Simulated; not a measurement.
# AlAu (Pm-3m): following an unstable mode, part 3 of 3

Wanted: the energy along a soft mode of AlAu (Pm-3m) and the structure at the end.

DFT PBEsol, scalar-relativistic, plane waves, PAW; PAW set soft_1.

So far. Step 5 (Energy along the mode, all amplitudes (two of the runs …): The lowest of the steps tried is at 0.14 Å, 4.60 meV/atom below the parent; the bottom of the well need not coincide with a step. Step 7 (The new phase in its own primitive cell): The largest force component left is 0.096 meV/Å and the pressure is -0.002 GPa, within the tolerances set. The cell now holds 15.96 Å³/atom. The relaxed cell has a, b, c = 4.680, 2.969, 4.596 Å (conventional setting).

### 8. Modes of the new phase, k-mesh 10×14×10

A relaxed structure may still be a saddle point, so its zone-centre modes are computed. No field response is asked, since the mesh shows no gap.

input.yaml reads:

```yaml
crystal:
  lattice:
    - [4.6795279417, 0.0, 0.0]
    - [0.0, 2.9686298612, 0.0]
    - [0.0, 0.0, 4.595594516]
  atoms:
    - { symbol: Al, position: [0.75, 0.0, 0.7986651996] }
    - { symbol: Al, position: [0.25, 0.0, 0.2013348004] }
    - { symbol: Au, position: [0.25, 0.5, 0.6998470852] }
    - { symbol: Au, position: [0.75, 0.5, 0.3001529148] }
kpoints:
  mp_grid: { grid: [10, 14, 10] }
hamiltonian:
  xc: pbesol
  pseudopotentials: { kind: paw, paw: { folder: soft_1 }, xc_functional: pbe }
scf:
  occupations: { method: methfessel_paxton, width: 0.2 }
output:
  eigenvalues: true
phonons:
  method: dfpt
```

The run is started by

```bash
$ dft run input.yaml --threads 4 --pin off --max-ram 10240MiB --backend cpu --events-out ev --progress --plain --runs-dir out
```

Numbers of over 12 decimals in the logs are rounded to 6 here.

What it wrote:

```text
zone centre: on kpoints.mp_grid the ground state, and the responses unless they are solved on pairs of k-points, stand on 288 of the mesh's 1400 k-points, reduced under 4 symmetry operations, with k and −k counted as one. Each operation leaves every solved displacement unchanged or reverses it
[...]
Crystal: 4 atoms, lattice volume = 63.841 Å³
Basis set: ecut = 420 eV, 1241 PW (Γ), exchange–correlation on 64×40×64 points (8 copies of the dense FFT grid, shifted against one another)
Bands: 27, of which v1, the nominal top of the filled ones, is band 22 counted from 1 (21 counted from 0)
Symmetry: 8 space group operations
k-points: 288 of 1400 (irreducible under 4 space group operations, time reversal used)
[...]
SCF iter   1: F=—  HF=-27071.020424 eV  |F-HF|=—  |Δ(HF+E_count)|=         —  Δρ=1.16e-1  dr2=1.25e1  ethr=3.10e-3  ⟨swp⟩=4.9  Hψ=29135  notcnv=0
[...]
SCF iter  11: F=-27068.012872 eV  HF=-27068.012872 eV  |F-HF|=1.09e-11  |Δ(HF+E_count)|=  3.64e-12  S|Δr|=    0.00e0  Δρ=3.10e-8  dr2=6.58e-13  ethr=1.00e-12  ⟨swp⟩=7.4  Hψ=34624  notcnv=0
[...]
SCF 1 converged in 11 iterations: F = -27068.012872 eV  dr2 = 6.58e-13
[...]
DFPT response loops at Γ: preconditioner auto → Kerker (q_TF=auto, 2.564 Å⁻¹) (partly filled bands, converged f_vac=0.000); β = 1.00, the filter's whole step (`scf.mixing.beta` (0.50) is not read by the response loops under this deck's `scf.mixing.preconditioner`; to damp them name `kerker` or `kerker_dos`, under which they read `scf.mixing.beta`, and type it under 1.00, their step now; both keys bind the ground state too); Broyden in place of MSR1
SCF converged after 11 iterations
[...]
Free energy (F): -27068.012872 eV
[...]
Internal energy: -27068.013376 eV  (E = F + TS)
E sigma→0 (E₀):  -27068.012998 eV
Entropy (-TS):   0.000505 eV (0.126 meV/atom)
Fermi energy:    16.055068 eV
[...]
--- Band table (eV; the first three rows and the last of 288) ---
  k-point 0: bands = [... 18 lower, 11.5574, 11.8974, 12.5607, 13.8243, 16.1970, 18.3789, 18.7238, 20.8924, ... 1 higher]
  k-point 1: bands = [... 18 lower, 11.5072, 12.0159, 12.3528, 14.3355, 16.4379, 17.9838, 18.4720, 21.0086, ... 1 higher]
  k-point 2: bands = [... 18 lower, 11.3579, 11.4799, 12.9953, 14.7849, 17.0349, 17.5485, 17.8642, 21.3504, ... 1 higher]
  k-point 287: bands = [... 18 lower, 12.7235, 12.7235, 12.8717, 12.8717, 15.3462, 15.3462, 16.9579, 16.9579, ... 1 higher]
--- Phonons (Γ-DFPT): 6 representative perturbations + reference, on 288 of 1400 k-points (Σ response iterations 20) ---
  k mesh reduced under 4 symmetry operations, with k and −k counted as one. Each operation leaves every solved displacement unchanged or reverses it
  ASR residual: 5.714e-5 → 0.000e0 eV/Å²; symmetrization residual: 8.580e-6 eV/Å²
  ASR residual per site (eV/Å²): 1.48e-5 1.48e-5 5.71e-5 5.71e-5
  Γ frequencies (cm⁻¹): -26.24 0.00 0.00 0.00 67.62 69.37 129.50 133.33 144.78 203.80 225.80 266.08
  non-analytic LO–TO correction: not included (Born effective charges unavailable; polar crystals: no LO–TO splitting at Γ)
```

Elapsed: 39 s, on 4 threads of Intel Xeon 6975P-C (Granite Rapids), shared host; peak memory 1.5 GiB; 2.3 min of CPU time.

This step gave:

| Quantity | Value |
| --- | --- |
| sum-rule residual before enforcement | 5.71e-5 eV/Å² |
| point group | mmm |
| highest optical mode at the zone centre (no LO-TO term) | 266.1 cm⁻¹ |
| lowest optical zone-centre mode | -26.24 cm⁻¹ |

Patterns of degenerate modes are one choice out of their space. The modes at Γ (shares of kinetic energy by element, %) (negative means imaginary):

```
mode  frequency (cm⁻¹)  symmetry  Al %  Au %
   1             -26.2       B3g     1    99
   2               0.0  acoustic    12    88
   3               0.0  acoustic    12    88
   4               0.0  acoustic    12    88
   5              67.6        Ag     7    93
   6              69.4       B2g    10    90
   7             129.5       B3u    88    12
   8             133.3       B2u    88    12
   9             144.8       B3g    99     1
  10             203.8       B1u    88    12
  11             225.8       B2g    90    10
  12             266.1        Ag    93     7
```

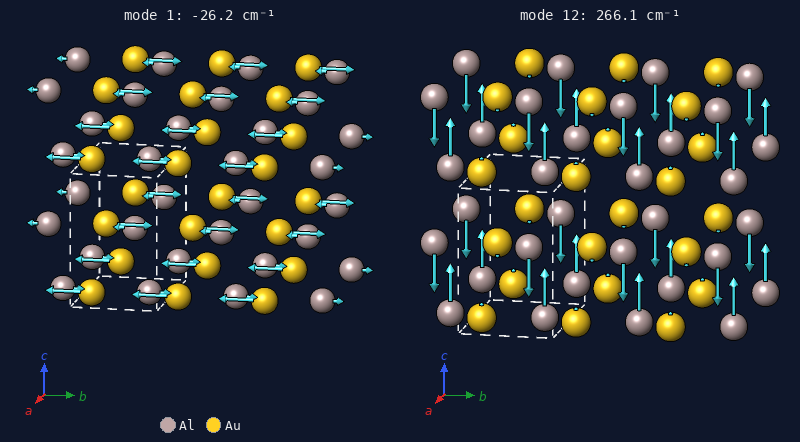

Displacement patterns of modes 1 and 12 at Γ; arrows are exaggerated. 2×3×2 cells are drawn. Some periodic images of atoms are drawn too.

Before it was imposed, the acoustic sum rule was missed by 5.7e-5 eV/Å². Small misses are needed for a sound result but don't prove that mesh and cutoff are converged. The lowest optical mode is imaginary, 26.2i cm⁻¹, so the energy falls along it.

### 9. Outcome

```yaml
unstable_mode_of_the_parent: q = (0, -0.5, -0.5), 42i cm⁻¹
depth_at_the_lowest_point_sampled: 4.60 meV/atom
largest_atomic_shift_at_that_point: 0.14 Å
space_group_reached_within_0p01_a: Pmma
energy_gained_over_the_parent_first_relaxation_on_the_mesh_of_the_frozen_mode: 22.7 meV/atom
volume_per_atom_phase_reached: 16.0 Å³
lowest_optical_zone_centre_mode_phase_reached: -26.2 cm⁻¹
highest_optical_mode_at_the_zone_centre_no_lo_to_term_phase_reached: 266 cm⁻¹
```

What this shows: Along this mode the structure falls into Pmma, 22.7 meV/atom below the parent. At the parent's cell the well is 4.599 meV/atom deep on the steps tried, with its lowest point at a shift of 0.14 Å. Relaxing atoms and cell changes the gain by +18.13 meV/atom against the lowest step (energies at zero smearing). Most of the total comes from this relaxation. The new phase still has an imaginary mode at the zone centre of its cell, so it is a saddle point on the way to a lower structure. Of the 4 patterns followed to their end from this parent, this one ends 2.26 meV/atom above the lowest, P4/nmm. Each path keeps the symmetry of its pattern, so a lower phase may lie along a pattern not tried. With no gap, or one that is small against the smearing, the frequencies hang on the k mesh and the smearing, most of all near Kohn anomalies. Spin-orbit coupling is left out, which can matter for the heavy elements here. The PAW files were made for PBE and serve the other functionals too.

[Logs are printed without paths, hosts, clocks, repeated set-up lines and the standing remarks that a program may print on its own settings, such as how far it seeks lower states.]

[Hosts, paths, dates, database ids (printed as entryN), source tags and the programs' standing remarks are cut or masked in the printed files.]
